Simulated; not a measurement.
# Migration path: V_H in AlH₃

An H vacancy in AlH₃ (R3̄c), in a supercell of 64 atoms with charge +1. A path for an H atom between two relaxed sites was found by the nudged elastic band method with five images, the highest of which climbs to the saddle (PBEsol). Points are images; the line only guides the eye.

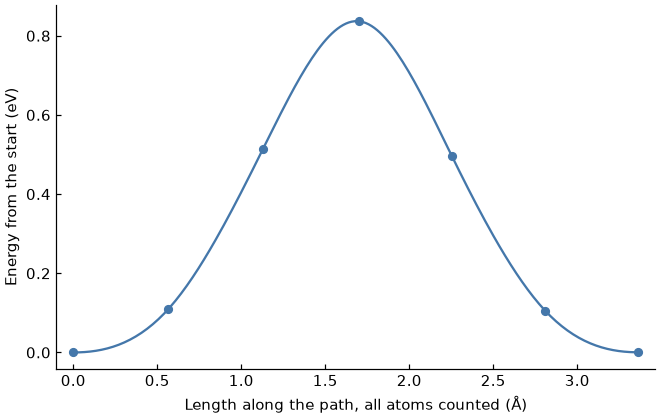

The barrier is 0.84 eV, the same both ways to within 0.01 eV. At the highest image the moving H atom is 2.07 Å from its nearest neighbour, an Al atom, against 1.72 Å at the start. With an assumed attempt frequency of 10¹³ per second, that means about 0.088 hops per second at 300 K. Charged cells stand in a uniform background. Whether AlH₃ takes this structure at room conditions isn't tested here.

Unless a measurement is named, the values are calculated.

Run time: 2.4 min on 4 threads of Arm Neoverse V1, shared host (nudged elastic band, PBEsol, Al16H47, 63 atoms, charge +1, k-mesh 1×1×1, cutoff 420 eV).
